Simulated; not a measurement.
# The phosphorus atom (quartet): from Hartree-Fock to the top rungs, def2-SVP, part 2 of 2

Gaussian basis; def2-SVP, core rule «outside noble gas», up to 5 orbitals frozen. Earlier steps stand in the parts before.

## Step 12: CASSCF and MRCISD+Q, 5 electrons in 4 orbitals

File in.yaml:

```yaml
crystal:
  periodic: [false, false, false]
  atoms:
    - {symbol: P, position_ang: [0.000000, 0.000000, 0.000000]}
basis:
  gaussian: {orbitals: def2-SVP}
magnetization: {spin_polarized: false, initial_magnetization: 3}
correlation: {method: fic_mrcisd_q, electrons: outside_noble_gas, active_space: {window: {electrons: 5, orbitals: 4}, shells: [{species: P, l: s, shell: 3}, {species: P, l: p, shell: 3}]}}
```

Command:

```bash
$ dft run in.yaml --threads 1 --pin off --events-out ev --progress --plain --max-ram 2393MiB
```

Standard output:

```text
Functional definition: HF
  name "HF"
  cite "Fock, Z. Phys. 61, 126 (1930) doi:10.1007/BF01340294"
  parent pbe
  exchange = exact_x
  correlation = 0
131 factors; integrals over basis functions are off by at most 2.6e-8 eV
mean field evaluation 1: about -9267.9497 eV, gradient 4.2e0 eV
mean field evaluation 2: about -9267.9497 eV, gradient 4.2e0 eV
mean field evaluation 4: about -9268.1230 eV, gradient 2.5e-1 eV
mean field evaluation 8: about -9268.1265 eV, gradient 6.4e-7 eV
mean field -9268.12654710 eV, -340.5973684440 hartree, gradient 1.7e-6 eV, S^2 3.750000; 0 other end points of the search recorded, 0 dependent functions left out
reference -9268.12654710 eV, -340.5973684440 hartree; 9, 6 occupied and 9, 12 virtual orbitals, 131 factors
state -9268.12654710 eV, -340.5973684440 hartree
contracted CI cycle   1: correlation 0.00000000 eV, 0.0000000000 hartree, residual 9.76e0 eV
contracted CI cycle   2: correlation -2.08391022 eV, -0.0765822879 hartree, residual 1.25e0 eV
contracted CI cycle   3: correlation -2.11684546 eV, -0.0777926356 hartree, residual 1.14e-1 eV
contracted CI cycle   4: correlation -2.11718675 eV, -0.0778051780 hartree, residual 1.13e-2 eV
contracted CI cycle   5: correlation -2.11718967 eV, -0.0778052853 hartree, residual 1.42e-3 eV
contracted CI cycle   6: correlation -2.11718971 eV, -0.0778052869 hartree, residual 1.25e-4 eV
state -9268.12654710 eV, -340.5973684440 hartree; corrected -9270.34962431 eV, -340.6790650249 hartree
Total energy: -9270.34962431 eV, -340.6790650249 hartree
Checks for a lower state left out: starts, orbital_swaps
```

Run time: 0.18 s. Hardware: 1 thread of Intel Xeon 6975P-C, shared host.

From the report: 1 determinant; active occupations 2.00, 1.00, 1.00, 1.00.

## Step 13: CASSCF and MRCISD+Q(relaxed), 5 electrons in 4 orbitals

File in.yaml:

```yaml
crystal:
  periodic: [false, false, false]
  atoms:
    - {symbol: P, position_ang: [0.000000, 0.000000, 0.000000]}
basis:
  gaussian: {orbitals: def2-SVP}
magnetization: {spin_polarized: false, initial_magnetization: 3}
correlation: {method: fic_mrcisd_q_relaxed, electrons: outside_noble_gas, active_space: {window: {electrons: 5, orbitals: 4}, shells: [{species: P, l: s, shell: 3}, {species: P, l: p, shell: 3}]}}
```

Launched as before.

Standard output:

```text
Functional definition: HF
  name "HF"
  cite "Fock, Z. Phys. 61, 126 (1930) doi:10.1007/BF01340294"
  parent pbe
  exchange = exact_x
  correlation = 0
131 factors; integrals over basis functions are off by at most 2.6e-8 eV
mean field evaluation 1: about -9267.9497 eV, gradient 4.2e0 eV
mean field evaluation 2: about -9267.9497 eV, gradient 4.2e0 eV
mean field evaluation 4: about -9268.1230 eV, gradient 2.5e-1 eV
mean field evaluation 8: about -9268.1265 eV, gradient 6.4e-7 eV
mean field -9268.12654710 eV, -340.5973684440 hartree, gradient 1.7e-6 eV, S^2 3.750000; 0 other end points of the search recorded, 0 dependent functions left out
reference -9268.12654710 eV, -340.5973684440 hartree; 9, 6 occupied and 9, 12 virtual orbitals, 131 factors
state -9268.12654710 eV, -340.5973684440 hartree
contracted CI cycle   1: correlation 0.00000000 eV, 0.0000000000 hartree, residual 9.76e0 eV
contracted CI cycle   2: correlation -2.08391022 eV, -0.0765822879 hartree, residual 1.25e0 eV
contracted CI cycle   3: correlation -2.11684546 eV, -0.0777926356 hartree, residual 1.14e-1 eV
contracted CI cycle   4: correlation -2.11718675 eV, -0.0778051780 hartree, residual 1.13e-2 eV
contracted CI cycle   5: correlation -2.11718967 eV, -0.0778052853 hartree, residual 1.42e-3 eV
contracted CI cycle   6: correlation -2.11718971 eV, -0.0778052869 hartree, residual 1.25e-4 eV
state -9268.12654710 eV, -340.5973684440 hartree; corrected -9270.34962431 eV, -340.6790650249 hartree
Total energy: -9270.34962431 eV, -340.6790650249 hartree
Checks for a lower state left out: starts, orbital_swaps
```

Wall time 0.21 s (1 thread of Intel Xeon 6975P-C, shared host).

From the report: 1 determinant; active occupations 2.00, 1.00, 1.00, 1.00.

## Step 14: CASSCF and NEVPT4(SD), 5 electrons in 4 orbitals

File in.yaml:

```yaml
crystal:
  periodic: [false, false, false]
  atoms:
    - {symbol: P, position_ang: [0.000000, 0.000000, 0.000000]}
basis:
  gaussian: {orbitals: def2-SVP}
magnetization: {spin_polarized: false, initial_magnetization: 3}
correlation: {method: fic_nevpt4_sd, electrons: outside_noble_gas, active_space: {window: {electrons: 5, orbitals: 4}, shells: [{species: P, l: s, shell: 3}, {species: P, l: p, shell: 3}]}}
```

The command is unchanged.

Standard output:

```text
Functional definition: HF
  name "HF"
  cite "Fock, Z. Phys. 61, 126 (1930) doi:10.1007/BF01340294"
  parent pbe
  exchange = exact_x
  correlation = 0
131 factors; integrals over basis functions are off by at most 2.6e-8 eV
mean field evaluation 1: about -9267.9497 eV, gradient 4.2e0 eV
mean field evaluation 2: about -9267.9497 eV, gradient 4.2e0 eV
mean field evaluation 4: about -9268.1230 eV, gradient 2.5e-1 eV
mean field evaluation 8: about -9268.1265 eV, gradient 6.4e-7 eV
mean field -9268.12654710 eV, -340.5973684440 hartree, gradient 1.7e-6 eV, S^2 3.750000; 0 other end points of the search recorded, 0 dependent functions left out
reference -9268.12654710 eV, -340.5973684440 hartree; 9, 6 occupied and 9, 12 virtual orbitals, 131 factors
state -9268.12654710 eV, -340.5973684440 hartree
state -9268.12654710 eV, -340.5973684440 hartree; corrected -9270.30863241 eV, -340.6775586001 hartree
Total energy: -9270.30863241 eV, -340.6775586001 hartree
Checks for a lower state left out: starts, orbital_swaps
```

Wall time 0.18 s (1 thread of Intel Xeon 6975P-C, shared host).

From the report: 1 determinant; active occupations 2.00, 1.00, 1.00, 1.00.

## Step 15: CASSCF and NEVPT2, 5 electrons in 4 orbitals

File in.yaml:

```yaml
crystal:
  periodic: [false, false, false]
  atoms:
    - {symbol: P, position_ang: [0.000000, 0.000000, 0.000000]}
basis:
  gaussian: {orbitals: def2-SVP}
magnetization: {spin_polarized: false, initial_magnetization: 3}
correlation: {method: sc_nevpt2, electrons: outside_noble_gas, active_space: {window: {electrons: 5, orbitals: 4}, shells: [{species: P, l: s, shell: 3}, {species: P, l: p, shell: 3}]}}
```

Launched as before.

Standard output:

```text
Functional definition: HF
  name "HF"
  cite "Fock, Z. Phys. 61, 126 (1930) doi:10.1007/BF01340294"
  parent pbe
  exchange = exact_x
  correlation = 0
131 factors; integrals over basis functions are off by at most 2.6e-8 eV
mean field evaluation 1: about -9267.9497 eV, gradient 4.2e0 eV
mean field evaluation 2: about -9267.9497 eV, gradient 4.2e0 eV
mean field evaluation 4: about -9268.1230 eV, gradient 2.5e-1 eV
mean field evaluation 8: about -9268.1265 eV, gradient 6.4e-7 eV
mean field -9268.12654710 eV, -340.5973684440 hartree, gradient 1.7e-6 eV, S^2 3.750000; 0 other end points of the search recorded, 0 dependent functions left out
reference -9268.12654710 eV, -340.5973684440 hartree; 9, 6 occupied and 9, 12 virtual orbitals, 131 factors
state -9268.12654710 eV, -340.5973684440 hartree
state -9268.12654710 eV, -340.5973684440 hartree; corrected -9269.81228364 eV, -340.6593181192 hartree
Total energy: -9269.81228364 eV, -340.6593181192 hartree
Checks for a lower state left out: starts, orbital_swaps
```

Wall time 0.06 s (1 thread of Intel Xeon 6975P-C, shared host).

From the report: 1 determinant; active occupations 2.00, 1.00, 1.00, 1.00.

## Step 16: How many determinants matter

Natural occupations of the CASSCF valence state about the gap (report; correlated orbitals 1 to 4): 2.000, 1.000, 1.000, 1.000. The count of effectively unpaired electrons, Σ n²(2 − n)², is 3.00; a single determinant of this spin has 3.

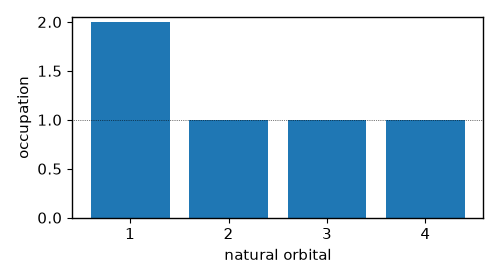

Natural occupations of the CASSCF valence state.

## Step 17: Misses and costs

The yardstick is UCCSDTQ, where the cluster series has nearly closed. Rows without a time come out of other runs: HF, MP2 and CCSD of CCSD(T), CCSDT of CCSDT(Q), CASSCF and MRCISD of the multireference runs.

Differences are taken before rounding.

| method | energy from the lowest RHF (meV) | from UCCSDTQ (meV) | time |
| --- | --- | --- | --- |
| RHF | 0.0 | +2174.3 |  |
| UHF | -2.1 | +2172.2 |  |
| RMP2 | -1670.9 | +503.4 |  |
| UMP2 | -1672.6 | +501.6 |  |
| CISD | -2118.4 | +55.9 | 0.09 s |
| RCCSD | -2136.9 | +37.4 |  |
| UCCSD | -2137.0 | +37.3 |  |
| RCCSD(T) | -2164.6 | +9.7 | 0.15 s |
| UCCSD(T) | -2164.8 | +9.5 | 0.18 s |
| BCCD(T) | -2164.3 | +10.0 | 0.21 s |
| RCCSDT | -2172.1 | +2.1 |  |
| UCCSDT | -2172.3 | +1.9 |  |
| CISDTQ | -2173.7 | +0.6 | 0.45 s |
| RCCSDT(Q) | -2173.6 | +0.6 | 0.69 s |
| UCCSDT(Q) | -2173.8 | +0.4 | 0.66 s |
| RCCSDTQ | -2174.1 | +0.2 | 2.5 s |
| UCCSDTQ | -2174.3 | 0 | 2.5 s |
| CASSCF valence | 0.0 | +2174.3 |  |
| NEVPT2 valence | -1685.7 | +488.5 | 0.06 s |
| NEVPT4(SD) valence | -2182.1 | -7.8 | 0.18 s |
| MRCISD valence | -2117.2 | +57.1 |  |
| MRCISD+Q valence | -2223.1 | -48.8 | 0.18 s |
| MRCISD+Q(relaxed) valence | -2223.1 | -48.8 | 0.21 s |

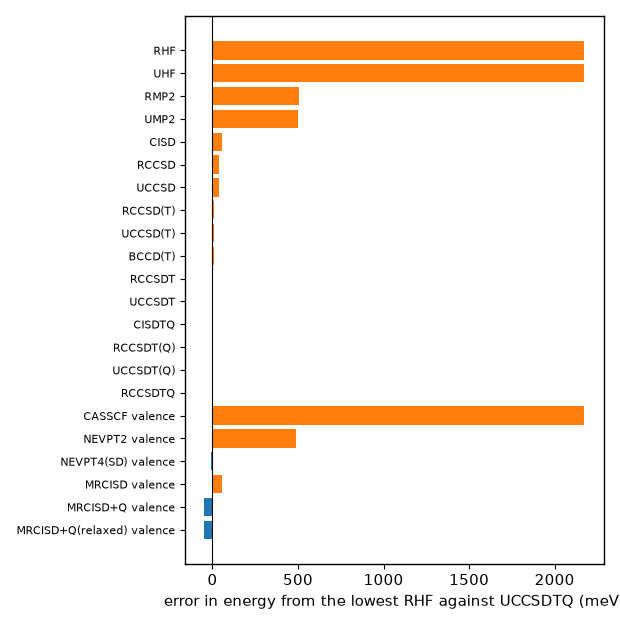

Deviations from UCCSDTQ, method by method.

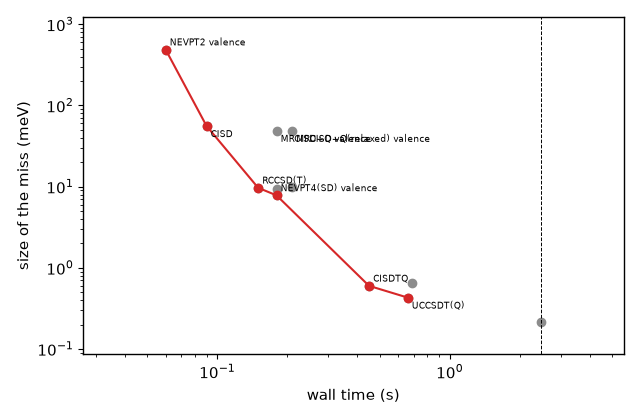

Miss against cost. Red marks the levels that no quicker level drawn beats (of those quicker than the yardstick), and the dashed line is the time of UCCSDTQ. Only those levels and the largest misses are named. Times are from a shared host. Runs this short are mostly start-up, so their order is noise.

## Step 18: Outcome

The summary covers parts 1 to 2.

| quantity | value |
| --- | --- |
| UCCSDTQ below the RHF energy | -2.1743 eV |
| RMP2 from UCCSDTQ | +503.4 meV |
| UMP2 from UCCSDTQ | +501.6 meV |
| RCCSD from UCCSDTQ | +37.4 meV |
| RCCSD(T) from UCCSDTQ | +9.7 meV |
| UCCSD(T) from UCCSDTQ | +9.5 meV |
| RCCSDT(Q) from UCCSDTQ | +0.6 meV |
| UCCSDT(Q) from UCCSDTQ | +0.4 meV |
| NEVPT2 valence from UCCSDTQ | +488.5 meV |
| NEVPT4(SD) valence from UCCSDTQ | -7.8 meV |
| MRCISD+Q valence from UCCSDTQ | -48.8 meV |
| levels within 1 kcal/mol (43 meV) | RCCSD, UCCSD, RCCSD(T), UCCSD(T), BCCD(T), RCCSDT, UCCSDT, CISDTQ, RCCSDT(Q), UCCSDT(Q), RCCSDTQ, NEVPT4(SD) valence |
| T1 diagnostic | 0.006 |
| effectively unpaired electrons | 3.00 |

In words: RCCSD(T) misses by +9.7 meV, 0.4 % of the correlation energy. One determinant dominates. Of the multireference levels listed NEVPT4(SD) valence comes nearest in total energy (-7.8 meV), which doesn't show that its space is the better one. These misses are within one basis, not against nature; the frozen cores of restricted and unrestricted runs differ, which can shift their rows.
